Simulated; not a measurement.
# Bands by layer and vacuum level of the (100) face of bcc Cs (6-atom slab), part 2 of 2

Wanted: the bands by layer, the work function or ionisation potential, and valence spectra of the (100) face of bcc Cs (6-atom slab). Spin–orbit coupling is left out of the bands unless a step names it.

DFT, PBEsol, plane-wave PAW, default files, scalar-relativistic.

So far, work function, upper face (eV): step 2 (relaxation) 2.00.

### 3. Layer-resolved bands, DOS and potential

This is the main run. States are solved along the surface zone's path and weighed by where they lie along the normal, since photoemission sees the top layers.

Input file input.yaml:

```yaml
crystal:
  lattice:
    - [6.067, 0.0, 0.0]
    - [0.0, 6.067, 0.0]
    - [0.0, 0.0, 28.1675]
  atoms:
    - { symbol: Cs, position: [1.0, 1.0, 0.769237597] }
    - { symbol: Cs, position: [0.5, 0.5, 0.661542558] }
    - { symbol: Cs, position: [1.0, 1.0, 0.553847519] }
    - { symbol: Cs, position: [0.5, 0.5, 0.446152481] }
    - { symbol: Cs, position: [1.0, 1.0, 0.338457442] }
    - { symbol: Cs, position: [0.5, 0.5, 0.230762403] }
kpoints:
  mp_grid: { grid: [6, 6, 1] }
scf:
  occupations: { method: fermi_dirac, width: 0.05 }
  n_extra_bands: 34
hamiltonian:
  xc: pbesol
  pseudopotentials: { kind: paw }
output:
  forces: true
  write_potential: true
  volumetric_format: []
  efg: { contact_densities: true }
  dos:
    projected: true
    de: 0.05
    e_range: [-30, 12]
    method: { smearing: { sigma: 0.15, scheme: gaussian } }
  eigenstates:
    kpoints:
      - [0.5, 0.5, 0.0]
      - [0.475, 0.475, 0.0]
      - [0.45, 0.45, 0.0]
      - [0.425, 0.425, 0.0]
      - [0.4, 0.4, 0.0]
      - [0.375, 0.375, 0.0]
      # [... 40 more points ...]
      - [0.5, 0.42857143, 0.0]
      - [0.5, 0.46428571, 0.0]
    e_range: [-8.0, 4.0]
    unfold:
      supercell_matrix: [[1, 0, 0], [0, 1, 0], [0, 0, 1]]
      layers:
        axis: 3
        edges: [0.088755, 0.28461, 0.446152, 0.553848, 0.71539, 0.911245]
```

Launch:

```bash
dft run input.yaml --threads 4 --pin off --max-ram 10240MiB --backend cpu --events-out ev --progress --plain --runs-dir out
```

Numbers of over 12 decimals in the logs are rounded to 6 here.

The program printed:

```text
[...]
Cs: output.efg is read without spin–orbit coupling, which moves field gradients at and beside such atoms by some per cent and up to a factor of two; PAW files take it under magnetization.noncollinear and magnetization.spin_orbit
[...]
Crystal: 6 atoms, lattice volume = 1036.803 Å³
Basis set: ecut = 420 eV, 20259 PW (Γ), exchange–correlation on 90×90×384 points (8 copies of the dense FFT grid, shifted against one another)
Bands: 61, of which v1, the nominal top of the filled ones, is band 27 counted from 1 (26 counted from 0)
Symmetry: 16 space group operations
[...]
k-points: 10 of 36
[...]
SCF iter   1: F=—  HF=-33514.471239 eV  |F-HF|=—  |Δ(HF+E_count)|=         —  Δρ=1.16e-3  dr2=1.13e0  ethr=1.77e-3  ⟨swp⟩=9.3  Hψ=4059  notcnv=0  defer=84
[...]
SCF iter   7: F=-33514.416430 eV  HF=-33514.416430 eV  |F-HF|=3.84e-8  |Δ(HF+E_count)|=   6.07e-8  Δρ=2.01e-6  dr2=8.80e-8  ethr=1.85e-10  ⟨swp⟩=24.4  Hψ=5954  notcnv=0
SCF 1 converged in 7 iterations: F = -33514.416430 eV  dr2 = 8.80e-8
[...]
NSCF: frozen V_eff on 48 k-points
[...]
SCF converged after 7 iterations
Free energy (F): -33514.416430 eV
[...]
Internal energy: -33514.355188 eV  (E = F + TS)
E sigma→0 (E₀):  -33514.385809 eV
Entropy (-TS):   -0.061242 eV (-10.207 meV/atom)
Fermi energy:    0.804523 eV
[...]
--- Forces (eV/Å), atoms counted from 1 ---
  atom   1  Cs     0.00000000     0.00000000     0.00238670
  atom   2  Cs     0.00000000     0.00000000    -0.02225010
  atom   3  Cs     0.00000000     0.00000000     0.01006139
  atom   4  Cs     0.00000000     0.00000000    -0.01006139
  atom   5  Cs     0.00000000     0.00000000     0.02225010
  atom   6  Cs     0.00000000     0.00000000    -0.00238670
  max |Σ_I F_I| component: 8.67e-19 eV/Å
--- PAW observables at the nuclei: V_zz in 10²¹ V/m², potentials from the cell's mean, atoms counted from 1 ---
  atom   1  Cs V_zz =    +1.490213   η = 0.0000   by run symmetry: allowed
            electrostatic potential = -9365.361691 V   contact ρ = 1898011.814567 e/Å³
  atom   2  Cs V_zz =    +0.142345   η = 0.0000   by run symmetry: allowed
            electrostatic potential = -9365.724973 V   contact ρ = 1898012.938641 e/Å³
  atom   3  Cs V_zz =    +0.042821   η = 0.0000   by run symmetry: allowed
            electrostatic potential = -9365.704303 V   contact ρ = 1898013.352005 e/Å³
  atom   4  Cs V_zz =    +0.042821   η = 0.0000   by run symmetry: allowed
            electrostatic potential = -9365.704303 V   contact ρ = 1898013.352005 e/Å³
  atom   5  Cs V_zz =    +0.142345   η = 0.0000   by run symmetry: allowed
            electrostatic potential = -9365.724973 V   contact ρ = 1898012.938641 e/Å³
  atom   6  Cs V_zz =    +1.490213   η = 0.0000   by run symmetry: allowed
            electrostatic potential = -9365.361691 V   contact ρ = 1898011.814567 e/Å³
--- Band table (eV; the first three rows and the last of 10) ---
  k-point 0: bands = [... 23 lower, -9.7344, -0.7992, -0.5031, -0.0336, 0.5393, 1.0522, 1.3870, 1.5138, ... 30 higher]
  k-point 1: bands = [... 23 lower, -9.7359, -0.6446, -0.3589, 0.0934, 0.6453, 1.1444, 1.4680, 1.5040, ... 30 higher]
  k-point 2: bands = [... 23 lower, -9.7348, -0.2082, 0.0438, 0.4320, 0.8766, 1.1096, 1.1691, 1.5143, ... 30 higher]
  k-point 9: bands = [... 23 lower, -9.7386, 0.9478, 0.9478, 1.2667, 1.2667, 1.6704, 1.6704, 1.7088, ... 30 higher]
```

Wall time 34 s (4 threads of Intel Xeon 6975P-C (Granite Rapids), shared host); peak memory 2.7 GiB.

Reading the cycles: dr2 is the Hartree energy of the density residual (eV), the measure of convergence; HF is the Harris–Foulkes estimate of the energy, which meets the free energy F at convergence.

Numbers from this step:

```
zero of energy                                 : Fermi level
share of occupied states in no projected shell : 0.0038 of the occupied states in the window
DOS at the Fermi level                         : 7.277 states/eV/cell
```

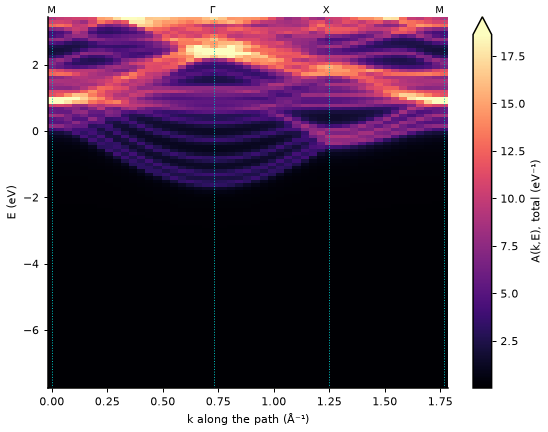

A(k,E), total over k along the path and E. Zero: Fermi level.

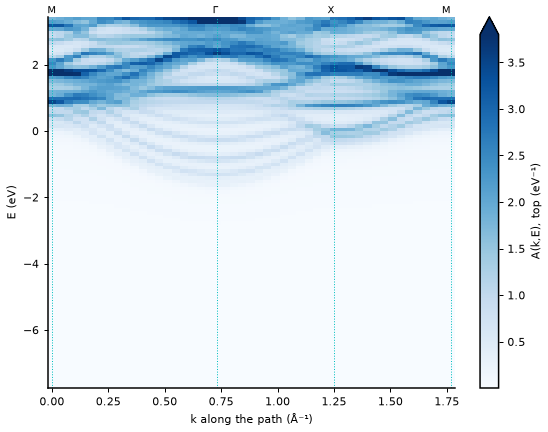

A(k,E), top over k along the path and E. Zero: Fermi level.

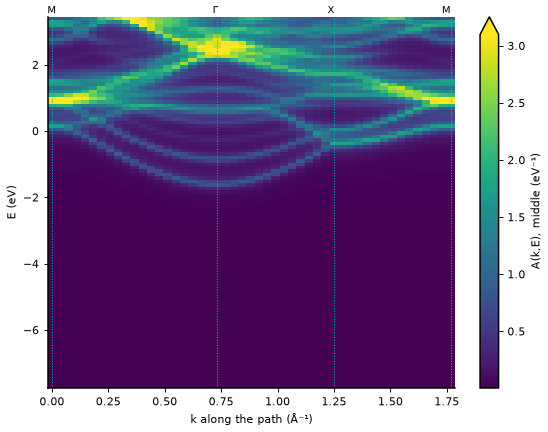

A(k,E), middle over k along the path and E. Zero: Fermi level.

Peaks of A(k,E) at the labelled points: for each region the eleven nearest the zero at most, each over 6 % of that point's highest, and the highest may be left out; weight and spread sum the levels within three half widths or 0.3 eV, so near peaks share levels. Peaks of the spectral function, the first 40 of 91 rows:

```csv
point,weight on,E (eV),A (1/eV),weight near the peak,rms spread of levels (eV)
M,total,0.14,7.54,2,0
M,total,0.46,8.465,2,0
M,total,0.9,23.48,10,0.117
M,total,1.18,11.18,10,0.212
M,total,1.46,9.66,6,0.229
M,total,1.76,14.67,6,0.142
M,total,2.08,8.317,2,0
M,total,2.74,7.708,2,0
M,total,3.2,12.91,6,0.125
M,total,3.46,10.4,8,0.196
M,top,0.16,0.642,0.129,0
M,top,0.46,1.566,0.397,0
M,top,0.9,3.543,1.527,0.122
M,top,1.18,1.814,1.248,0.205
M,top,1.76,5.826,1.96,0.1
M,top,2.08,2.845,0.698,0
M,top,2.74,1.538,0.372,0
M,top,3.16,3.221,1.319,0.122
M,top,3.46,2.001,1.858,0.178
M,middle,0.14,1.773,0.518,0
M,middle,0.46,0.651,0.073,0
M,middle,0.92,4.378,1.775,0.088
M,middle,1.46,2.062,0.713,0.117
M,middle,2.08,0.326,0.051,0
M,middle,2.74,1.09,0.299,0
M,middle,3.24,2.075,0.688,0.063
Γ,total,-1.6,3.668,2,0.148
Γ,total,-1.3,3.752,1,0
Γ,total,-0.84,3.624,1,0
Γ,total,-0.26,3.675,1,0
Γ,total,0.26,4.053,1,0
Γ,total,0.7,5.908,3,0.134
Γ,total,0.92,5.637,3,0.16
Γ,total,1.26,8.262,3,0.077
Γ,total,1.78,4.889,1,0
Γ,total,2.4,25.61,11,0.09
Γ,total,2.72,16.59,8,0.148
Γ,top,-1.6,0.338,0.28,0.13
Γ,top,-1.3,0.74,0.206,0
Γ,top,-0.84,0.943,0.27,0
```

The DOS has structure finer than the step of the table below, so its rows give means over 2.5 eV, whole bins alone (the curve runs from -26.1 to 3.17 eV). Peaks (eV: height): total -23.82: 28.9, -10.62: 79.9, 1.77: 21.9; Cs 5p -10.62: 79.6; Cs 6s 0.28: 7.03; Cs 6p* 1.77: 21.5; Cs 5s -23.82: 28.8.

* holds the states left over by the projection beside any projected weight of its own. Table of DOS by E, zero at the Fermi level; means over each step; values in states/eV/cell:

```csv
E (eV),total,Cs 5p,Cs 6s,Cs 6p*,Cs 5s
-22.5,1.01,0,0.00412,0,1.01
-20.0,0,0,0,0,0
-17.5,0,0,0,0,0
-15.0,0,0,0,0,0
-12.5,0.0152,0.0152,4.1e-5,0,0
-10.0,14.4,14.3,0.0508,9.2e-4,0
-7.5,0,0,0,0,0
-5.0,0,0,0,0,0
-2.5,0.207,0,0.204,0.00283,0
0.0,8.36,0,3.84,4.51,0
```

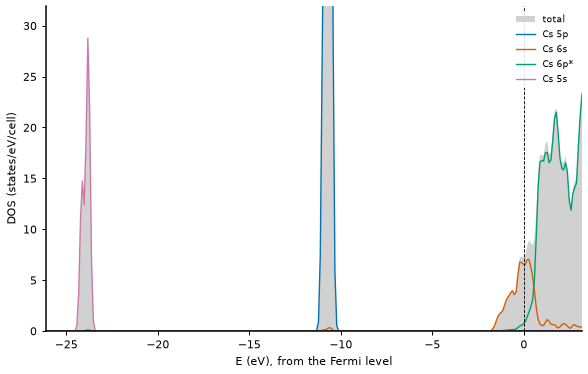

DOS against E. The peaks of deep states run off the scale.

This run's widths, added to any smearing of the DOS itself: Gaussian 0.35 eV, Lorentzian 0.05 eV. The intensity by binding energy, zero at the Fermi level; values in % of the maximum within 13 eV:

```csv
binding energy (eV),21.2 eV,100 eV,150 eV,1486.7 eV,8047.8 eV
0,0.0266,1.83,1.32,0.471,0.793
2,0.00788,0.0359,0.0293,0.0165,0.0232
4,0.0128,0.0152,0.0149,0.0135,0.0140
6,0.0259,0.0258,0.0265,0.0261,0.0262
8,0.0786,0.0713,0.0751,0.0782,0.0776
10,2.43,1.67,1.94,2.63,2.67
12,-,0.434,0.438,0.385,0.368
14,-,0.0592,0.0600,0.0545,0.0545
16,-,0.0296,0.0289,0.0235,0.0255
18,-,0.0277,0.0255,0.0168,0.0211
20,-,0.0454,0.0401,0.0208,0.0314
22,-,0.164,0.143,0.0662,0.113
24,-,109,91.5,36.1,62.2
26,-,0.174,0.144,0.0565,0.0950
```

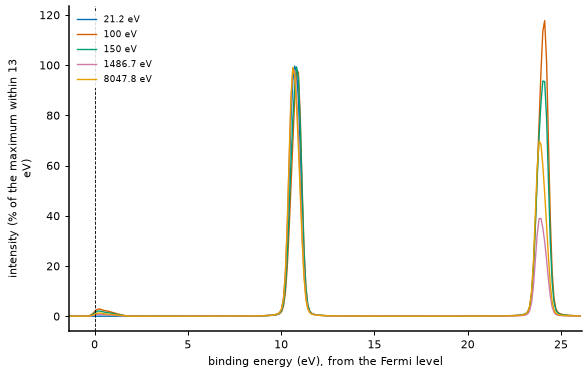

Intensity, plotted against binding energy.

Maxima picked by a test of local sharpness, so broad peaks and shoulders can be missing; peaks within 0.45 eV of a curve's cut are left out. Valence peaks, by row:

```csv
photon energy (eV),binding energy (eV),height (% of the maximum within 13 eV),main shell,its share (%)
100,24.1,119.1,Cs 5s,99.98
100,10.85,100,Cs 5p,99.93
150,24.1,95.18,Cs 5s,99.98
150,10.85,100,Cs 5p,99.95
1487,23.85,39.58,Cs 5s,99.97
1487,10.65,100,Cs 5p,99.97
8048,23.85,70.79,Cs 5s,99.97
8048,10.65,100,Cs 5p,99.95
```

The planar mean, electrostatic potential oscillates, so the rows of the table below give means over windows of 3.01 Å about each position, cut where the curve ends. Its maxima inside the range that stand out by 2 % of the span (Å: eV): 8.1: 0.941, 11.0: 0.959, 14.1: 0.957, 17.2: 0.959, 20.1: 0.941. Its minima: 6.5: -2.11, 9.5: -1.90, 12.6: -1.93, 15.6: -1.93, 18.6: -1.90, 21.7: -2.11.

From the Fermi level. Table of planar mean, electrostatic potential by z; means over each step:

```csv
z (Å),"planar mean, electrostatic potential (eV)"
1.50,1.99
4.51,1.15
7.52,-0.626
10.54,-0.534
13.54,-0.553
16.55,-0.545
19.56,-0.559
22.57,-0.200
25.58,1.95
```

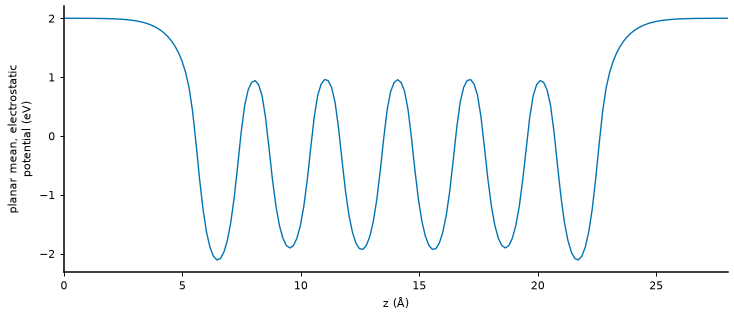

Planar mean, electrostatic potential against z.

The broadened DOS, unweighted empty DOS by E, zero at the Fermi level; read off at these points:

```csv
E (eV),"broadened DOS, unweighted empty DOS (states/eV/cell)"
-0.93,8.9e-5
-0.72,0.00344
-0.53,0.0616
-0.33,0.524
-0.12,2.23
-0.03,3.64
0.07,5.19
0.28,7.79
0.47,9.73
0.68,12.4
0.97,16.5
1.18,17.7
1.38,18.4
1.57,19.3
1.68,19.6
1.77,19.5
1.98,18.3
2.17,16.8
2.38,15.3
2.58,14.6
```

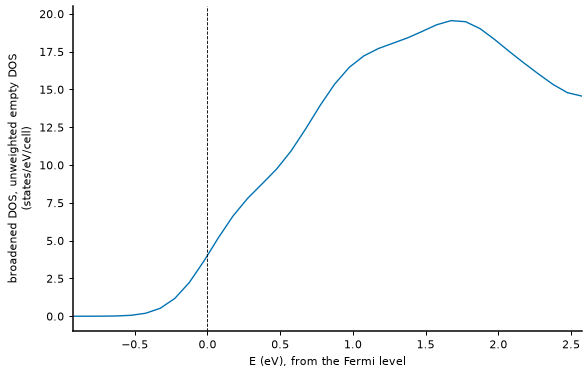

Broadened DOS, unweighted empty DOS against E.

Recipe: projected DOS times atomic cross section and asymmetry factor (linear light, 30° from the polarisation), occupied states only, Fermi edge at 300 K, a Lorentzian width of 0.05 eV growing by 0 eV per eV of binding energy, and a resolution of 0.35 eV. Each atom is damped by exp[−depth/(λ cos θ)], θ = 60° from the normal, λ from the universal curve. Curves are cut 10 eV under the photon energy, above any shell that the free atom's threshold puts out of reach, or at the lower edge of the window: 11.2 eV at 21.2 eV, 26.1 eV at 100 eV, 26.1 eV at 150 eV, 26.1 eV at 1486.7 eV and 26.1 eV at 8047.8 eV. A star in tables and legends marks shells that hold the states left over by the projection (0.4 % of the filled ones), a stand-in for orbitals that the files don't project on. Matrix elements of the solid and inelastic losses aren't modelled, nor non-dipole terms, which matter above 3 keV.

Share of each shell in the spectrum's area (%), by photon energy:

```csv
shell,21.2 eV,100 eV,150 eV,1486.7 eV,8047.8 eV
Cs 5s,0.0,53.2,48.3,28.2,40.9
Cs 6s,0.0,2.1,1.6,0.8,1.2
Cs 5p,100.0,44.6,50.0,71.0,57.9
```

Regions along c: top from 20.2 to 25.7 Å, middle from 12.6 to 15.6 Å.

States with weight above 0.08 nearest the zero at M of the zone, within the window kept, -1.6 to 3.5 eV (levels that the program groups as degenerate share a row):

```csv
E (eV),"weight, total","weight, top","weight, middle"
0.14,2.00,0.13,0.52
0.46,2.00,0.40,0.07
0.87,2.00,0.53,0.41
0.90,2.00,0.12,0.52
0.91,2.00,0.26,0.09
0.99,2.00,0.31,0.60
1.19,2.00,0.31,0.15
1.46,2.00,0.25,0.56
1.75,2.00,0.91,0.01
1.77,2.00,0.80,0.07
```

States with weight above 0.08 nearest the zero at Γ of the zone, within the window kept, -1.6 to 3.5 eV (levels that the program groups as degenerate share a row):

```csv
E (eV),"weight, total","weight, top","weight, middle"
-1.31,1.00,0.21,0.02
-0.84,1.00,0.27,0.24
-0.27,1.00,0.25,0.07
0.25,1.00,0.18,0.14
0.58,1.00,0.06,0.26
0.71,1.00,0.07,0.26
0.91,1.00,0.20,0.02
1.10,1.00,0.29,0.01
1.26,1.00,0.38,0.01
1.26,1.00,0.26,0.24
```

States with weight above 0.08 nearest the zero at X of the zone, within the window kept, -1.6 to 3.5 eV (levels that the program groups as degenerate share a row):

```csv
E (eV),"weight, total","weight, top","weight, middle"
-0.38,2.00,0.13,0.54
-0.19,2.00,0.33,0.09
0.03,2.00,0.47,0.40
0.78,2.00,0.77,0.07
1.09,2.00,0.22,0.43
1.38,2.00,0.28,0.42
1.72,2.00,0.12,0.51
1.78,2.00,0.70,0.04
1.93,2.00,0.35,0.12
1.99,2.00,0.50,0.15
```

The largest force component on a free atom is 0.022 eV/Å, so the atoms are at rest for these settings too. At the Fermi level the DOS is 7.28 states/eV a cell, and on the broadened curves Cs 6s holds 90 % of the total there.

### 4. Outcome

```json
{
  "work function": "2.00 eV",
  "states held at the top": "0.78 eV at X (38 % on each face); 1.26 eV at Γ (38 % on each face); 1.75 eV at M (45 % on each face); 1.77 eV at M (40 % on each face)"
}
```

In words: The Fermi level of the (100) face of bcc Cs (6-atom slab) lies 2.00 eV below the vacuum. 4 levels of weight over 0.3 between −3.0 and 3.0 eV at the labelled points keep to the outer layers (over 36 % in the top region, under 6 % in the middle), as surface states do (in so thin a slab a quantum-well level with a node in the middle can look the same); of these the nearest to the zero is at 0.78 eV (X), an empty state that only inverse or two-photon photoemission would see. At 1486.7 eV the valence spectrum has its highest listed peak within 13 eV at 10.7 eV (Cs 5p). The shell named is the one with most of the intensity, cross sections included, not always the one with most states there. In the main run, from 1486.7 eV towards hard X-rays the Cs 5s share grows by 13 points, as its cross section falls more slowly with photon energy than those of the shells it gains on. Small or evenly spaced maxima in the DOS and spectra can be ripples of the k-mesh or the slab's few quantum-well levels. Spin–orbit coupling is left out, which matters for the heavy atoms here.

[Logs are printed without paths, hosts, clocks, repeated set-up lines and the standing remarks that a program may print on its own settings, such as how far it seeks lower states.]

[Hosts, paths, dates, database ids (printed as entryN), source tags and the programs' standing remarks are cut or masked in the printed files.]

[Maps of the electrostatic potential energy from the program leave out the sawtooth potential of an applied field or a dipole correction, so their vacuum need not be flat; work functions include it.]
